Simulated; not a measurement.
# CH₄BClFGa: single points with varied inputs, part 2 of 2

Gaussian basis; the settings change from run to run. The steps go on from the part before.

## (7) B2PLYP/aug-cc-pVDZ

Set apart from the defaults: high accuracy.

Contents of in.yaml:

```yaml
crystal:
  periodic: [false, false, false]
  atoms:
    - {symbol: F, position_ang: [1.459767, 0.536171, 1.064998]}
    - {symbol: C, position_ang: [1.245451, 0.534416, -0.314298]}
    - {symbol: B, position_ang: [-0.168367, -0.027081, -0.669015]}
    - {symbol: Cl, position_ang: [-0.579614, -0.089483, -2.372210]}
    - {symbol: Ga, position_ang: [-1.452795, -0.654256, 0.855865]}
    - {symbol: H, position_ang: [2.039214, -0.063935, -0.780657]}
    - {symbol: H, position_ang: [1.367565, 1.563043, -0.678390]}
    - {symbol: H, position_ang: [-1.443172, -2.140272, 1.368086]}
    - {symbol: H, position_ang: [-2.468058, 0.341396, 1.525620]}
basis:
  gaussian: {orbitals: aug-cc-pVDZ}
hamiltonian: {xc: {name: B2PLYP}}
accuracy: high
output: {forces: true}
```

Launch:

```
> dft run in.yaml --threads 4 --pin off --events-out ev --progress --plain --max-ram 10444MiB
```

Log (excerpt; [...] marks lines left out):

```text
Functional definition: B2PLYP
  name "B2PLYP"
  cite "Grimme, J. Chem. Phys. 124, 034108 (2006) doi:10.1063/1.2148954"
  cite "Becke, Phys. Rev. A 38, 3098 (1988) doi:10.1103/PhysRevA.38.3098"
  cite "Lee, Yang & Parr, Phys. Rev. B 37, 785 (1988) doi:10.1103/PhysRevB.37.785"
[...]
3383 factors; integrals over basis functions are off by at most 4.4e-9 eV
[...]
mean field -69371.03773771 eV, -2549.3386154828 hartree, gradient 8.3e-8 eV, S^2 0.000000; 0 other end points of the search recorded, 0 dependent functions left out
17 core orbitals not correlated: weight in the atoms' cores, before any rotation towards them, 1.000 or more for the frozen orbitals, at most 0.000 for the correlated occupied ones
reference -69371.03777757 eV, -2549.3386169476 hartree; 19, 19 occupied and 132, 132 virtual orbitals, 3383 factors
second order -22.29087063 eV of doubles, -0.00000000 eV of singles
[...]
Total energy: -69377.05631264 eV, -2549.5597940319 hartree
Atom 0 at     1.459767     0.536171     1.064998 Å, force     0.136659     0.003275     0.844598 eV/Å
Atom 1 at     1.245451     0.534416    -0.314298 Å, force    -0.060617     0.021698    -0.742496 eV/Å
Atom 2 at    -0.168367    -0.027081    -0.669015 Å, force    -0.014906    -0.034124     0.433734 eV/Å
Atom 3 at    -0.579614    -0.089483    -2.372210 Å, force    -0.118587    -0.014053    -0.550860 eV/Å
Atom 4 at    -1.452795    -0.654256     0.855865 Å, force    -0.110766    -0.052700     0.111875 eV/Å
Atom 5 at     2.039214    -0.063935    -0.780657 Å, force     0.142996    -0.103095    -0.056162 eV/Å
Atom 6 at     1.367565     1.563043    -0.678390 Å, force     0.026557     0.179264    -0.038349 eV/Å
Atom 7 at    -1.443172    -2.140272     1.368086 Å, force    -0.001272     0.001555    -0.001087 eV/Å
Atom 8 at    -2.468058     0.341396     1.525620 Å, force    -0.000065    -0.001821    -0.001252 eV/Å
Dipole moment:     0.079662     0.048381    -0.245984 e Å
```

Wall time 58 s (4 threads of Intel Xeon at 2.50GHz, shared host); peak memory 1.1 GiB.

Largest force 0.856 eV/Å, dipole 1.26 D.

## (8) B2PLYP/STO-3G

This run has high accuracy.

in.yaml, as its differences from that of step 7:

```diff
@@ -13,5 +13,4 @@
 basis:
-  gaussian: {orbitals: aug-cc-pVDZ}
+  gaussian: {orbitals: STO-3G}
 hamiltonian: {xc: {name: B2PLYP}}
 accuracy: high
-output: {forces: true}
```

The command is unchanged.

Log (excerpt; [...] marks lines left out):

```text
Functional definition: B2PLYP
  name "B2PLYP"
  cite "Grimme, J. Chem. Phys. 124, 034108 (2006) doi:10.1063/1.2148954"
  cite "Becke, Phys. Rev. A 38, 3098 (1988) doi:10.1103/PhysRevA.38.3098"
  cite "Lee, Yang & Parr, Phys. Rev. B 37, 785 (1988) doi:10.1103/PhysRevB.37.785"
[...]
846 factors; integrals over basis functions are off by at most 5.0e-8 eV
[...]
mean field -68561.18236745 eV, -2519.5769795652 hartree, gradient 2.3e-8 eV, S^2 0.000000; 14 other end points of the search recorded, 0 dependent functions left out; unrestricted orbitals would lower it
17 core orbitals not correlated: weight in the atoms' cores, before any rotation towards them, 1.000 or more for the frozen orbitals, at most 0.000 for the correlated occupied ones
reference -68561.18239062 eV, -2519.5769804167 hartree; 19, 19 occupied and 10, 10 virtual orbitals, 846 factors
second order -7.35999779 eV of doubles, -0.00000000 eV of singles
Total energy: -68563.16959002 eV, -2519.6500086479 hartree
```

Wall time 14 s (4 threads of Intel Xeon at 2.50GHz, shared host).

## (9) LC-wPBE/def2-TZVPP

in.yaml, as its differences from that of step 8:

```diff
@@ -13,4 +13,4 @@
 basis:
-  gaussian: {orbitals: STO-3G}
-hamiltonian: {xc: {name: B2PLYP}}
-accuracy: high
+  gaussian: {orbitals: def2-TZVPP}
+hamiltonian: {xc: {name: LC-wPBE}}
+output: {forces: true}
```

Launched as before.

Log (excerpt; [...] marks lines left out):

```text
Functional definition: LC-wPBE
  name "LC-wPBE"
  cite "Vydrov & Scuseria, J. Chem. Phys. 125, 234109 (2006) doi:10.1063/1.2409292"
  cite "Heyd & Scuseria, J. Chem. Phys. 120, 7274 (2004) doi:10.1063/1.1668634"
  cite "Ernzerhof & Perdew, J. Chem. Phys. 109, 3313 (1998) doi:10.1063/1.476928"
  cite "Perdew, Burke & Ernzerhof, Phys. Rev. Lett. 77, 3865 (1996) doi:10.1103/PhysRevLett.77.3865"
  parent pbe
[...]
1403 factors; their error is unknown
409 factors; integrals over basis functions are off by at most 2.9e-5 eV
[...]
mean field -69385.41317886 eV, -2549.8669032010 hartree, gradient 7.0e-5 eV, S^2 0.000000; 0 other end points of the search recorded, 0 dependent functions left out
[...]
reference -69385.41317887 eV, -2549.8669032013 hartree; 36, 36 occupied and 203, 203 virtual orbitals, 1403 factors
Total energy: -69385.41317887 eV, -2549.8669032013 hartree
Atom 0 at     1.459767     0.536171     1.064998 Å, force    -0.010995    -0.008415     0.060786 eV/Å
Atom 1 at     1.245451     0.534416    -0.314298 Å, force     0.101849     0.052518    -0.166145 eV/Å
Atom 2 at    -0.168367    -0.027081    -0.669015 Å, force    -0.147323    -0.062363     0.012695 eV/Å
Atom 3 at    -0.579614    -0.089483    -2.372210 Å, force     0.051815     0.012196     0.148774 eV/Å
Atom 4 at    -1.452795    -0.654256     0.855865 Å, force    -0.069661    -0.033662     0.079243 eV/Å
Atom 5 at     2.039214    -0.063935    -0.780657 Å, force    -0.082622     0.045737     0.041311 eV/Å
Atom 6 at     1.367565     1.563043    -0.678390 Å, force    -0.024639    -0.094428     0.032563 eV/Å
Atom 7 at    -1.443172    -2.140272     1.368086 Å, force     0.008991     0.242502    -0.092049 eV/Å
Atom 8 at    -2.468058     0.341396     1.525620 Å, force     0.172583    -0.154085    -0.117178 eV/Å
Dipole moment:     0.096563     0.055676    -0.250960 e Å
```

Wall time 7 s (4 threads of Intel Xeon at 2.50GHz, shared host).

Largest force 0.260 eV/Å, dipole 1.32 D.

## (10) BLYP/6-31G*

Options: unrestricted orbitals, atoms shaken by 0.03 Å, a grid of angular degree 23.

Contents of in.yaml:

```yaml
crystal:
  periodic: [false, false, false]
  atoms:
    - {symbol: F, position_ang: [1.474799, 0.536842, 1.092623]}
    - {symbol: C, position_ang: [1.208852, 0.538577, -0.279629]}
    - {symbol: B, position_ang: [-0.166280, -0.055618, -0.741735]}
    - {symbol: Cl, position_ang: [-0.615042, -0.037448, -2.334695]}
    - {symbol: Ga, position_ang: [-1.454439, -0.679210, 0.876730]}
    - {symbol: H, position_ang: [2.062160, -0.047224, -0.766441]}
    - {symbol: H, position_ang: [1.361395, 1.555692, -0.640533]}
    - {symbol: H, position_ang: [-1.422652, -2.159649, 1.378970]}
    - {symbol: H, position_ang: [-2.446097, 0.343819, 1.457803]}
basis:
  gaussian: {orbitals: "6-31G*", final_grid: {core_spheres: 8, valence_spheres: 7, degree: 23}}
magnetization: {spin_polarized: true, initial_magnetization: 0}
hamiltonian: {xc: {name: BLYP}}
output: {forces: true}
```

Launched as before.

Log (excerpt; [...] marks lines left out):

```text
Functional definition: BLYP
  name "BLYP"
  cite "Becke, Phys. Rev. A 38, 3098 (1988) doi:10.1103/PhysRevA.38.3098"
  cite "Lee, Yang & Parr, Phys. Rev. B 37, 785 (1988) doi:10.1103/PhysRevB.37.785"
[...]
1231 factors; their error is unknown
[...]
mean field -69388.06964810 eV, -2549.9645266449 hartree, gradient 1.9e-5 eV, S^2 0.000000; 0 other end points of the search recorded, 0 dependent functions left out
[...]
reference -69388.07001048 eV, -2549.9645399620 hartree; 36, 36 occupied and 71, 71 virtual orbitals, 1231 factors
Total energy: -69388.07001048 eV, -2549.9645399620 hartree
Atom 0 at     1.474799     0.536842     1.092623 Å, force    -0.432922    -0.163276     0.747213 eV/Å
Atom 1 at     1.208852     0.538577    -0.279629 Å, force     1.410638    -0.774229    -1.188509 eV/Å
Atom 2 at    -0.166280    -0.055618    -0.741735 Å, force     0.205559    -0.046923     3.916169 eV/Å
Atom 3 at    -0.615042    -0.037448    -2.334695 Å, force    -0.732729    -0.000376    -3.234496 eV/Å
Atom 4 at    -1.454439    -0.679210     0.876730 Å, force     0.780260    -0.094608    -0.874967 eV/Å
Atom 5 at     2.062160    -0.047224    -0.766441 Å, force    -0.633287     0.321268     0.216141 eV/Å
Atom 6 at     1.361395     1.555692    -0.640533 Å, force    -0.044453     0.653499    -0.226391 eV/Å
Atom 7 at    -1.422652    -2.159649     1.378970 Å, force    -0.060697    -0.321649     0.245267 eV/Å
Atom 8 at    -2.446097     0.343819     1.457803 Å, force    -0.492370     0.426294     0.399572 eV/Å
Dipole moment:     0.105364     0.074732    -0.304831 e Å
```

It took 2 s on 4 threads of Intel Xeon at 2.50GHz, shared host.

Largest force 3.922 eV/Å, dipole 1.59 D, ⟨S²⟩ 0.000.

## (11) All runs side by side

| level | charge | multiplicity | geometry | functions | energy (eV) | time |
| --- | --- | --- | --- | --- | --- | --- |
| B3LYP/cc-pVDZ | 1 | 2 | shaken | 107 | -69384.431 | 12 s |
| B3LYP/pcseg-2 | 0 | 1 | relaxed | 223 | -69402.147 | 6 s |
| RPBE/6-31G* | 0 | 1 | relaxed | 107 | -69385.448 | 2.2 s |
| B97M-V/aug-cc-pVDZ | 0 | 3 | shaken, point charge | 168 | -69382.202 | 66 s |
| HSE06/aug-cc-pVDZ | 0 | 1 | relaxed | 168 | -69379.674 | 35 s |
| B2PLYP/aug-cc-pVDZ | 0 | 1 | relaxed | 168 | -69377.056 | 58 s |
| B2PLYP/STO-3G | 0 | 1 | relaxed | 46 | -68563.170 | 14 s |
| LC-wPBE/def2-TZVPP | 0 | 1 | relaxed | 239 | -69385.413 | 7 s |
| BLYP/6-31G* | 0 | 1 | shaken | 107 | -69388.070 | 2 s |

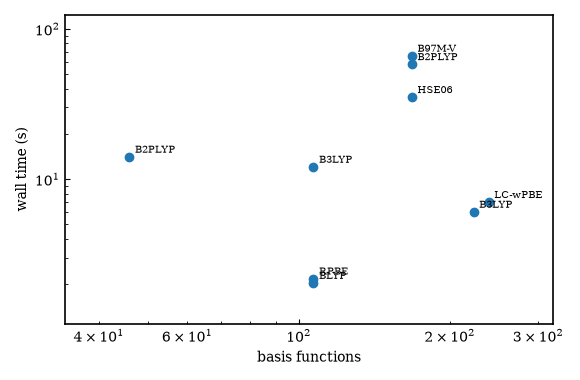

Wall time against the number of basis functions (shared host).

## (12) Results

What follows sums up all 2 parts.

| quantity | value |
| --- | --- |
| runs | 9 |
| quickest | BLYP/6-31G*, 2 s |
| slowest | B97M-V/aug-cc-pVDZ, 66 s |
| spread of total energies, same state and geometry | 839.0 eV |
| dipole, same state and geometry | 1.21 to 1.32 D |

B97M-V/aug-cc-pVDZ took 33 times as long as BLYP/6-31G*. The jobs differ in tasks and options as well as level. The totals spread over 839 eV; they can't be compared across methods or bases. At the PBE0-D4/def2-TZVP geometry and in the same state, runs without warnings or point charges leave forces up to 0.87 eV/Å (RPBE/6-31G*), against 3.9 eV/Å where the atoms were moved. At that geometry and state the dipole changes by 9 % between the lowest and highest value.
